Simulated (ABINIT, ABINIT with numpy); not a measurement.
# SiC (scaled on purpose to 0.92 of the tabulated volume): electron–phonon self-energy of the band edges in ABINIT, part 2 of 2

Wanted: Fan–Migdal and Debye–Waller terms at the band edges of SiC (scaled on purpose to 0.92 of the tabulated volume), and their convergence with the wavevector mesh.

ABINIT 10.8.3; DFT PBE, scalar-relativistic, plane waves, PseudoDojo norm-conserving pseudopotentials.

So far. Step 3 (Phonons and first-order potentials): The ε∞ is isotropic, 6.87. Step 6 (The electron–phonon self-energy, k-mesh 8×8×8, fine …): On the mass shell the zero-point shift moves by +81 meV from the mesh before.

## 7. Self-energy, k-mesh 16×16×16, fine mesh 16×16×16

A denser mesh for the sum, with the potentials interpolated from the coarse one.

The input, eph_q16.abi:

```
# electron-phonon self-energy
optdriver 7
eph_task 4
getddb_filepath "merged_DDB"
getdvdb_filepath "merged_DVDB"
getwfk_filepath "nscf16_14o_WFK"
getpot_filepath "gso_POT"
ddb_ngqpt 4 4 4
eph_ngqpt_fine 16 16 16
eph_stern 1
eph_intmeth 1
zcut 0.01 eV
tmesh 0.0 100.0 9
gw_qprange 0
symsigma 1
eph_frohl_ntheta 12
nfreqsp 241
freqspmax 2.4 eV
prtphdos 0
mixprec 1
boxcutmin 1.1
tolwfr 1.0d-14

# basis, mesh and filling
ecut 41.0
ngkpt 16 16 16
nshiftk 1
shiftk 0.0 0.0 0.0
istwfk *1
occopt 1
nband 14
nstep 100
diemac 9.0
prtebands 0
prtgsr 0

# cell and atoms
acell 3*1.0 Angstrom
rprim 
    -2.119271052 0.0 2.119271052
    0.0 2.119271052 2.119271052
    -2.119271052 2.119271052 0.0
ntypat 2
znucl 14 6
natom 2
typat 1 2
xred 
    0.0 0.0 0.0
    0.25 0.25 0.25
pp_dirpath "./pseudo"
pseudos "Si.upf, C.upf"
```

On the command line:

```
$ OMP_NUM_THREADS=1 mpirun -n 5 abinit eph_q16.abi > eph_q16.log
```

Numbers of over 12 decimals in the logs are rounded to 6 here.

The log of the run:

```text
- input  file    -> eph_q16.abi
- output file    -> eph_q16.abo
- root for input  files -> eph_q16i
- root for output files -> eph_q16o

 Symmetries : space group F-4 3 m (#216); Bravais cF (face-center cubic)
================================================================================
 Values of the parameters that define the memory need of the present run
     intxc =       0    ionmov =       0      iscf =       7    lmnmax =       6
     lnmax =       6     mgfft =      18  mpssoang =       3    mqgrid =    3001
[...]
tolwfr      1.00000000E-14
            tmesh      0.00000000E+00  1.00000000E+02  9.00000000E+00
            typat      1  2
           xangst      0.0000000000E+00  0.0000000000E+00  0.0000000000E+00
[...]
xcart      0.0000000000E+00  0.0000000000E+00  0.0000000000E+00
                      -2.0024209374E+00  2.0024209374E+00  2.0024209374E+00
             xred      0.0000000000E+00  0.0000000000E+00  0.0000000000E+00
                       2.5000000000E-01  2.5000000000E-01  2.5000000000E-01
             zcut      3.67493222E-04 Hartree
            znucl       14.00000    6.00000

================================================================================
```

Elapsed: 58 s, on 5 MPI ranks of Intel Xeon at 2.80GHz (Skylake/Cascade Lake), shared host; peak memory 0.14 GiB.

Bands 1 to 4 are filled; E_QP and Z are left blank where the level sits near a pole and the linearised equation fails. Self energy, by row:

| T (K) | k1 | k2 | k3 | band | E_KS (eV) | E_QP (eV) | E_QP - E_KS (eV) | Re Sigma(E_KS) (eV) | Im Sigma(E_KS) (eV) | Z | Fan-Migdal (eV) | Debye-Waller (eV) |
| --- | --- | --- | --- | --- | --- | --- | --- | --- | --- | --- | --- | --- |
| 0 | 0 | 0 | 0 | 2 | 7.684 | 7.781 | 0.097 | 0.118 | -0.002 | 0.817 | -1.28 | 1.398 |
| 0 | 0 | 0 | 0 | 3 | 7.684 | 7.781 | 0.097 | 0.118 | -0.002 | 0.817 | -1.28 | 1.398 |
| 0 | 0 | 0 | 0 | 4 | 7.684 | 7.781 | 0.097 | 0.118 | -0.002 | 0.817 | -1.28 | 1.398 |
| 0 | 0 | 0 | 0 | 5 | 14.89 | - | - | -0.157 | -0.054 | - | -0.399 | 0.242 |
| 300 | 0 | 0 | 0 | 2 | 7.684 | 7.799 | 0.115 | 0.138 | -0.006 | 0.837 | -1.746 | 1.884 |
| 300 | 0 | 0 | 0 | 3 | 7.684 | 7.799 | 0.115 | 0.138 | -0.006 | 0.837 | -1.746 | 1.884 |
| 300 | 0 | 0 | 0 | 4 | 7.684 | 7.799 | 0.115 | 0.138 | -0.006 | 0.837 | -1.746 | 1.884 |
| 300 | 0 | 0 | 0 | 5 | 14.89 | - | - | -0.2 | -0.075 | - | -0.526 | 0.325 |
| 600 | 0 | 0 | 0 | 2 | 7.684 | 7.83 | 0.147 | 0.186 | -0.013 | 0.788 | -2.722 | 2.908 |
| 600 | 0 | 0 | 0 | 3 | 7.684 | 7.83 | 0.147 | 0.186 | -0.013 | 0.788 | -2.722 | 2.908 |
| 600 | 0 | 0 | 0 | 4 | 7.684 | 7.83 | 0.147 | 0.186 | -0.013 | 0.788 | -2.722 | 2.908 |
| 600 | 0 | 0 | 0 | 5 | 14.89 | - | - | -0.293 | -0.125 | - | -0.793 | 0.501 |
| 0 | 0.5 | 0.5 | 0 | 3 | 4.329 | 4.343 | 0.014 | 0.024 | -0.052 | 0.587 | -0.838 | 0.862 |
| 0 | 0.5 | 0.5 | 0 | 4 | 4.329 | 4.343 | 0.014 | 0.024 | -0.052 | 0.587 | -0.838 | 0.862 |
| 0 | 0.5 | 0.5 | 0 | 5 | 8.966 | 8.909 | -0.057 | -0.061 | -0.001 | 0.943 | -0.131 | 0.07 |
| 300 | 0.5 | 0.5 | 0 | 3 | 4.329 | 4.344 | 0.015 | 0.025 | -0.061 | 0.596 | -1.139 | 1.165 |
| 300 | 0.5 | 0.5 | 0 | 4 | 4.329 | 4.344 | 0.015 | 0.025 | -0.061 | 0.596 | -1.139 | 1.165 |
| 300 | 0.5 | 0.5 | 0 | 5 | 8.966 | 8.904 | -0.063 | -0.067 | -0.001 | 0.933 | -0.171 | 0.104 |
| 600 | 0.5 | 0.5 | 0 | 3 | 4.329 | 4.345 | 0.016 | 0.028 | -0.086 | 0.571 | -1.773 | 1.801 |
| 600 | 0.5 | 0.5 | 0 | 4 | 4.329 | 4.345 | 0.016 | 0.028 | -0.086 | 0.571 | -1.773 | 1.801 |
| 600 | 0.5 | 0.5 | 0 | 5 | 8.966 | 8.887 | -0.079 | -0.088 | -0.001 | 0.899 | -0.26 | 0.172 |

Non-adiabatic Allen-Heine-Cardona theory, fixed cell. The shift of the fundamental gap, on the mass shell by temperature:

| temperature (K) | shift of the fundamental gap, on the mass shell (meV) |
| --- | --- |
| 0 | -179 |
| 100 | -181 |
| 200 | -190 |
| 300 | -205 |
| 400 | -225 |
| 500 | -248 |
| 600 | -274 |
| 700 | -302 |
| 800 | -329 |

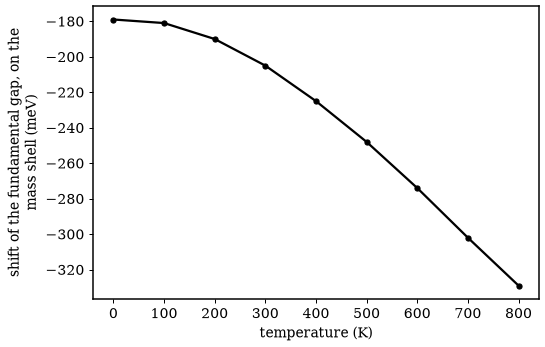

Shift of the fundamental gap, on the mass shell, plotted against temperature.

On the mass shell the zero-point shift moves by +21 meV from the mesh before.

## 8. Bands for the sum, k-mesh 24×24×24

Against step 4, at the same geometry, the k-mesh changes.

The input, nscf24_14.abi:

```
# bands on the mesh of the sum
iscf -2
getden_filepath "gso_DEN"
tolwfr 1.0d-16
nbdbuf 4
prtwf 1

# basis, mesh and filling
ecut 41.0
ngkpt 24 24 24
nshiftk 1
shiftk 0.0 0.0 0.0
istwfk *1
occopt 1
nband 18
nstep 100
diemac 9.0
prtebands 0
prtgsr 0

# cell and atoms
acell 3*1.0 Angstrom
rprim 
    -2.119271052 0.0 2.119271052
    0.0 2.119271052 2.119271052
    -2.119271052 2.119271052 0.0
ntypat 2
znucl 14 6
natom 2
typat 1 2
xred 
    0.0 0.0 0.0
    0.25 0.25 0.25
pp_dirpath "./pseudo"
pseudos "Si.upf, C.upf"
```

The mesh is denser.

On the command line:

```
$ OMP_NUM_THREADS=1 mpirun -n 5 abinit nscf24_14.abi > nscf24_14.log
```

The log of the run:

```text
- input  file    -> nscf24_14.abi
- output file    -> nscf24_14.abo
- root for input  files -> nscf24_14i
- root for output files -> nscf24_14o

 Symmetries : space group F-4 3 m (#216); Bravais cF (face-center cubic)
================================================================================
 Values of the parameters that define the memory need of the present run
     intxc =       0    ionmov =       0      iscf =      -2    lmnmax =       6
     lnmax =       6     mgfft =      36  mpssoang =       3    mqgrid =    3001
[...]
[...]
                       outvars : Printing only first  50 k-points.
           xangst      0.0000000000E+00  0.0000000000E+00  0.0000000000E+00
[...]
xcart      0.0000000000E+00  0.0000000000E+00  0.0000000000E+00
                      -2.0024209374E+00  2.0024209374E+00  2.0024209374E+00
             xred      0.0000000000E+00  0.0000000000E+00  0.0000000000E+00
                       2.5000000000E-01  2.5000000000E-01  2.5000000000E-01
            znucl       14.00000    6.00000

================================================================================
```

Run time: 2.8 min. Hardware: 5 MPI ranks; peak memory 0.11 GiB.

## 9. Self-energy, k-mesh 24×24×24, fine mesh 24×24×24

A denser mesh for the sum, with the potentials interpolated from the coarse one.

eph_q24.abi, as its differences from eph_q16.abi of step 7:

```diff
@@ -5,6 +5,6 @@
 getdvdb_filepath "merged_DVDB"
-getwfk_filepath "nscf16_14o_WFK"
+getwfk_filepath "nscf24_14o_WFK"
 getpot_filepath "gso_POT"
 ddb_ngqpt 4 4 4
-eph_ngqpt_fine 16 16 16
+eph_ngqpt_fine 24 24 24
 eph_stern 1
@@ -25,3 +25,3 @@
 ecut 41.0
-ngkpt 16 16 16
+ngkpt 24 24 24
 nshiftk 1
```

On the command line:

```
$ OMP_NUM_THREADS=1 mpirun -n 5 abinit eph_q24.abi > eph_q24.log
```

The log of the run:

```text
- input  file    -> eph_q24.abi
- output file    -> eph_q24.abo
- root for input  files -> eph_q24i
- root for output files -> eph_q24o

 Symmetries : space group F-4 3 m (#216); Bravais cF (face-center cubic)
================================================================================
 Values of the parameters that define the memory need of the present run
     intxc =       0    ionmov =       0      iscf =       7    lmnmax =       6
     lnmax =       6     mgfft =      18  mpssoang =       3    mqgrid =    3001
[...]
tolwfr      1.00000000E-14
            tmesh      0.00000000E+00  1.00000000E+02  9.00000000E+00
            typat      1  2
           xangst      0.0000000000E+00  0.0000000000E+00  0.0000000000E+00
[...]
xcart      0.0000000000E+00  0.0000000000E+00  0.0000000000E+00
                      -2.0024209374E+00  2.0024209374E+00  2.0024209374E+00
             xred      0.0000000000E+00  0.0000000000E+00  0.0000000000E+00
                       2.5000000000E-01  2.5000000000E-01  2.5000000000E-01
             zcut      3.67493222E-04 Hartree
            znucl       14.00000    6.00000

================================================================================
```

It took 97 s on 5 MPI ranks; peak memory 0.24 GiB; 8 min of CPU time.

Bands 1 to 4 are filled; E_QP and Z are left blank where the level sits near a pole and the linearised equation fails. Self energy, by row:

| T (K) | k1 | k2 | k3 | band | E_KS (eV) | E_QP (eV) | E_QP - E_KS (eV) | Re Sigma(E_KS) (eV) | Im Sigma(E_KS) (eV) | Z | Fan-Migdal (eV) | Debye-Waller (eV) |
| --- | --- | --- | --- | --- | --- | --- | --- | --- | --- | --- | --- | --- |
| 0 | 0 | 0 | 0 | 2 | 7.684 | 7.778 | 0.094 | 0.118 | -0.003 | 0.797 | -1.282 | 1.4 |
| 0 | 0 | 0 | 0 | 3 | 7.684 | 7.778 | 0.094 | 0.118 | -0.003 | 0.797 | -1.282 | 1.4 |
| 0 | 0 | 0 | 0 | 4 | 7.684 | 7.778 | 0.094 | 0.118 | -0.003 | 0.797 | -1.282 | 1.4 |
| 0 | 0 | 0 | 0 | 5 | 14.89 | 14.75 | -0.141 | -0.173 | -0.059 | 0.818 | -0.415 | 0.243 |
| 300 | 0 | 0 | 0 | 2 | 7.684 | 7.79 | 0.106 | 0.139 | -0.007 | 0.763 | -1.766 | 1.905 |
| 300 | 0 | 0 | 0 | 3 | 7.684 | 7.79 | 0.106 | 0.139 | -0.007 | 0.763 | -1.766 | 1.905 |
| 300 | 0 | 0 | 0 | 4 | 7.684 | 7.79 | 0.106 | 0.139 | -0.007 | 0.763 | -1.766 | 1.905 |
| 300 | 0 | 0 | 0 | 5 | 14.89 | 14.78 | -0.118 | -0.207 | -0.078 | 0.572 | -0.536 | 0.329 |
| 600 | 0 | 0 | 0 | 2 | 7.684 | 7.814 | 0.13 | 0.19 | -0.019 | 0.687 | -2.759 | 2.949 |
| 600 | 0 | 0 | 0 | 3 | 7.684 | 7.814 | 0.13 | 0.19 | -0.019 | 0.687 | -2.759 | 2.949 |
| 600 | 0 | 0 | 0 | 4 | 7.684 | 7.814 | 0.13 | 0.19 | -0.019 | 0.687 | -2.759 | 2.949 |
| 600 | 0 | 0 | 0 | 5 | 14.89 | - | - | -0.29 | -0.123 | - | -0.798 | 0.508 |
| 0 | 0.5 | 0.5 | 0 | 3 | 4.329 | - | - | 0.052 | -0.074 | - | -0.811 | 0.863 |
| 0 | 0.5 | 0.5 | 0 | 4 | 4.329 | - | - | 0.052 | -0.074 | - | -0.811 | 0.863 |
| 0 | 0.5 | 0.5 | 0 | 5 | 8.966 | 8.912 | -0.054 | -0.059 | -0.001 | 0.929 | -0.129 | 0.07 |
| 300 | 0.5 | 0.5 | 0 | 3 | 4.329 | - | - | 0.055 | -0.089 | - | -1.122 | 1.177 |
| 300 | 0.5 | 0.5 | 0 | 4 | 4.329 | - | - | 0.055 | -0.089 | - | -1.122 | 1.177 |
| 300 | 0.5 | 0.5 | 0 | 5 | 8.966 | 8.906 | -0.06 | -0.066 | -0.001 | 0.908 | -0.171 | 0.105 |
| 600 | 0.5 | 0.5 | 0 | 3 | 4.329 | - | - | 0.061 | -0.127 | - | -1.765 | 1.826 |
| 600 | 0.5 | 0.5 | 0 | 4 | 4.329 | - | - | 0.061 | -0.127 | - | -1.765 | 1.826 |
| 600 | 0.5 | 0.5 | 0 | 5 | 8.966 | 8.895 | -0.072 | -0.092 | -0.005 | 0.778 | -0.267 | 0.174 |

Non-adiabatic Allen-Heine-Cardona theory, fixed cell. Shift of the fundamental gap, on the mass shell against temperature:

| temperature (K) | shift of the fundamental gap, on the mass shell (meV) |
| --- | --- |
| 0 | -177 |
| 100 | -178 |
| 200 | -188 |
| 300 | -205 |
| 400 | -227 |
| 500 | -253 |
| 600 | -282 |
| 700 | -313 |
| 800 | -345 |

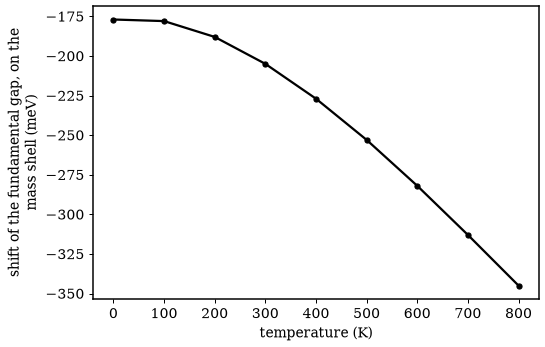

Shift of the fundamental gap, on the mass shell, plotted against temperature.

On the mass shell the zero-point shift moves by +2 meV from the mesh before.

## 10. Self-energy on 24×24×24, no Fröhlich term, k-mesh 24×24×24, fine mesh 24×24×24

eph_q24-nofrohl.abi, as its differences from eph_q24.abi of step 9:

```diff
@@ -15,3 +15,3 @@
 symsigma 1
-eph_frohl_ntheta 12
+eph_frohl_ntheta 0
 nfreqsp 241
```

On the command line:

```
$ OMP_NUM_THREADS=1 mpirun -n 5 abinit eph_q24-nofrohl.abi > eph_q24-nofrohl.log
```

The log of the run:

```text
- input  file    -> eph_q24-nofrohl.abi
- output file    -> eph_q24-nofrohl.abo
- root for input  files -> eph_q24-nofrohli
- root for output files -> eph_q24-nofrohlo

 Symmetries : space group F-4 3 m (#216); Bravais cF (face-center cubic)
================================================================================
 Values of the parameters that define the memory need of the present run
     intxc =       0    ionmov =       0      iscf =       7    lmnmax =       6
     lnmax =       6     mgfft =      18  mpssoang =       3    mqgrid =    3001
[...]
tolwfr      1.00000000E-14
            tmesh      0.00000000E+00  1.00000000E+02  9.00000000E+00
            typat      1  2
           xangst      0.0000000000E+00  0.0000000000E+00  0.0000000000E+00
[...]
xcart      0.0000000000E+00  0.0000000000E+00  0.0000000000E+00
                      -2.0024209374E+00  2.0024209374E+00  2.0024209374E+00
             xred      0.0000000000E+00  0.0000000000E+00  0.0000000000E+00
                       2.5000000000E-01  2.5000000000E-01  2.5000000000E-01
             zcut      3.67493222E-04 Hartree
            znucl       14.00000    6.00000

================================================================================
```

The job ended after 74 s (5 MPI ranks; peak memory 0.24 GiB).

Numbers from this step:

```yaml
zero_point_shift_linearised: -127 meV
zero_point_shift_on_the_mass_shell: -151 meV
valence_shift: 105 meV, on the mass shell, 0 K
conduction_shift: -46 meV, on the mass shell, 0 K
gap_shift_at_300_k: -179 meV
```

Bands 1 to 4 are filled; E_QP and Z are left blank where the level sits near a pole and the linearised equation fails. Self energy, by row:

| T (K) | k1 | k2 | k3 | band | E_KS (eV) | E_QP (eV) | E_QP - E_KS (eV) | Re Sigma(E_KS) (eV) | Im Sigma(E_KS) (eV) | Z | Fan-Migdal (eV) | Debye-Waller (eV) |
| --- | --- | --- | --- | --- | --- | --- | --- | --- | --- | --- | --- | --- |
| 0 | 0 | 0 | 0 | 2 | 7.684 | 7.768 | 0.084 | 0.105 | -0.003 | 0.797 | -1.295 | 1.4 |
| 0 | 0 | 0 | 0 | 3 | 7.684 | 7.768 | 0.084 | 0.105 | -0.003 | 0.797 | -1.295 | 1.4 |
| 0 | 0 | 0 | 0 | 4 | 7.684 | 7.768 | 0.084 | 0.105 | -0.003 | 0.797 | -1.295 | 1.4 |
| 0 | 0 | 0 | 0 | 5 | 14.89 | 14.76 | -0.131 | -0.16 | -0.059 | 0.818 | -0.403 | 0.243 |
| 300 | 0 | 0 | 0 | 2 | 7.684 | 7.78 | 0.096 | 0.126 | -0.007 | 0.763 | -1.779 | 1.905 |
| 300 | 0 | 0 | 0 | 3 | 7.684 | 7.78 | 0.096 | 0.126 | -0.007 | 0.763 | -1.779 | 1.905 |
| 300 | 0 | 0 | 0 | 4 | 7.684 | 7.78 | 0.096 | 0.126 | -0.007 | 0.763 | -1.779 | 1.905 |
| 300 | 0 | 0 | 0 | 5 | 14.89 | 14.78 | -0.111 | -0.194 | -0.078 | 0.572 | -0.523 | 0.329 |
| 600 | 0 | 0 | 0 | 2 | 7.684 | 7.806 | 0.122 | 0.177 | -0.019 | 0.687 | -2.772 | 2.949 |
| 600 | 0 | 0 | 0 | 3 | 7.684 | 7.806 | 0.122 | 0.177 | -0.019 | 0.687 | -2.772 | 2.949 |
| 600 | 0 | 0 | 0 | 4 | 7.684 | 7.806 | 0.122 | 0.177 | -0.019 | 0.687 | -2.772 | 2.949 |
| 600 | 0 | 0 | 0 | 5 | 14.89 | - | - | -0.278 | -0.123 | - | -0.785 | 0.508 |
| 0 | 0.5 | 0.5 | 0 | 3 | 4.329 | - | - | 0.039 | -0.074 | - | -0.824 | 0.863 |
| 0 | 0.5 | 0.5 | 0 | 4 | 4.329 | - | - | 0.039 | -0.074 | - | -0.824 | 0.863 |
| 0 | 0.5 | 0.5 | 0 | 5 | 8.966 | 8.924 | -0.043 | -0.046 | -0.001 | 0.929 | -0.116 | 0.07 |
| 300 | 0.5 | 0.5 | 0 | 3 | 4.329 | - | - | 0.043 | -0.089 | - | -1.135 | 1.177 |
| 300 | 0.5 | 0.5 | 0 | 4 | 4.329 | - | - | 0.043 | -0.089 | - | -1.135 | 1.177 |
| 300 | 0.5 | 0.5 | 0 | 5 | 8.966 | 8.918 | -0.048 | -0.053 | -0.001 | 0.908 | -0.159 | 0.105 |
| 600 | 0.5 | 0.5 | 0 | 3 | 4.329 | - | - | 0.049 | -0.127 | - | -1.778 | 1.826 |
| 600 | 0.5 | 0.5 | 0 | 4 | 4.329 | - | - | 0.049 | -0.127 | - | -1.778 | 1.826 |
| 600 | 0.5 | 0.5 | 0 | 5 | 8.966 | 8.904 | -0.062 | -0.08 | -0.005 | 0.778 | -0.254 | 0.174 |

Non-adiabatic Allen-Heine-Cardona theory, fixed cell. The shift of the fundamental gap, on the mass shell by temperature:

| temperature (K) | shift of the fundamental gap, on the mass shell (meV) |
| --- | --- |
| 0 | -151 |
| 100 | -153 |
| 200 | -162 |
| 300 | -179 |
| 400 | -201 |
| 500 | -227 |
| 600 | -257 |
| 700 | -288 |
| 800 | -321 |

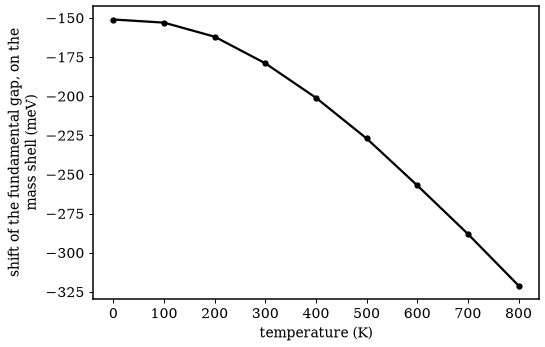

Shift of the fundamental gap, on the mass shell, plotted against temperature.

This run: without the analytic Froehlich term at the zone centre.

Side by side:

| quantity | this run | reference run on the same mesh | difference |
| --- | --- | --- | --- |
| zero-point shift on the mass shell (meV) | -151 | -177 | 26 |
| valence shift (meV, on the mass shell, 0 K) | 105 | 118 | -13 |
| conduction shift (meV, on the mass shell, 0 K) | -46 | -59 | 13 |
| gap shift at 300 K (meV) | -179 | -205 | 26 |

One result that differs is the conduction shift, -46 meV, on the mass shell, 0 K against -59 meV, on the mass shell, 0 K.

## 11. Convergence with the mesh

This step: DFT PBE, scalar-relativistic, plane waves, PseudoDojo norm-conserving pseudopotentials (ABINIT with numpy post-processing).

Hardware: a CPU of Intel Xeon at 2.80GHz (Skylake/Cascade Lake), shared host.

Fundamental gap on each mesh; potentials interpolated from the coarse mesh. Series, by row:

| mesh of the sum | Kohn-Sham gap (eV) | zero-point shift, linearised quasiparticle equation (meV) | zero-point shift on the mass shell (meV) | the same without the Froehlich term at the zone centre (meV) | shift at 300 K on the mass shell (meV) | CPU time with the phonons (s) |
| --- | --- | --- | --- | --- | --- | --- |
| 4x4x4 | 1.282 | -214 | -281 | -143 | -298 | 8384 |
| 8x8x8 | 1.282 | -177 | -200 | -126 | -224 | 8453 |
| 16x16x16 | 1.282 | -154 | -179 | -142 | -205 | 8799 |
| 24x24x24 | 1.282 | -148 | -177 | -151 | -205 | 9489 |

## 12. Results

- Kohn–Sham gap: 1.28 eV
- zero-point shift of the gap, 4×4×4 wavevectors: -281 meV on the mass shell, -214 meV linearised
- zero-point shift of the gap, 8×8×8 wavevectors: -200 meV on the mass shell, -177 meV linearised
- zero-point shift of the gap, 16×16×16 wavevectors: -179 meV on the mass shell, -154 meV linearised
- zero-point shift of the gap, 24×24×24 wavevectors: -177 meV on the mass shell, -148 meV linearised
- shift at 300 K, densest mesh: -205 meV

In words: Zero-point motion shifts the gap of SiC (scaled on purpose to 0.92 of the tabulated volume) by -177 meV on the densest mesh, 14 % of the Kohn–Sham gap, and heating to 300 K adds -28 meV. The cell is of space group F-43m, at a pressure of 25 GPa at this level. On the densest mesh the valence top moves by +118 meV and the conduction bottom by -59 meV at 0 K. The last refinement of the mesh changed the shift by +2 meV, which is small against the shift. The Fröhlich pole makes the plain sum converge as a + b/N at large N. The last two meshes, N = 16 and 24, extrapolate to a = -169 meV, against -177 meV with the analytic term on the densest mesh; coarser meshes do not yet follow the law. Without the analytic Fröhlich term at the zone centre the densest mesh gives -151 meV against -177 meV with it. The difference is the size of the analytic term on this mesh. Thermal expansion and anharmonic terms are left out, and cutoffs and meshes are modest. On the mass shell means the self-energy taken at the Kohn–Sham level; linearised means that value times the weight Z.

[Launcher and loader lines and one remark on files are left out of these logs.]

[Logs are printed without paths, hosts, clocks, repeated set-up lines and the standing remarks that a program may print on its own settings, such as how far it seeks lower states.]

[Hosts, paths, dates, database ids (printed as entryN), source tags and the programs' standing remarks are cut or masked in the printed files.]
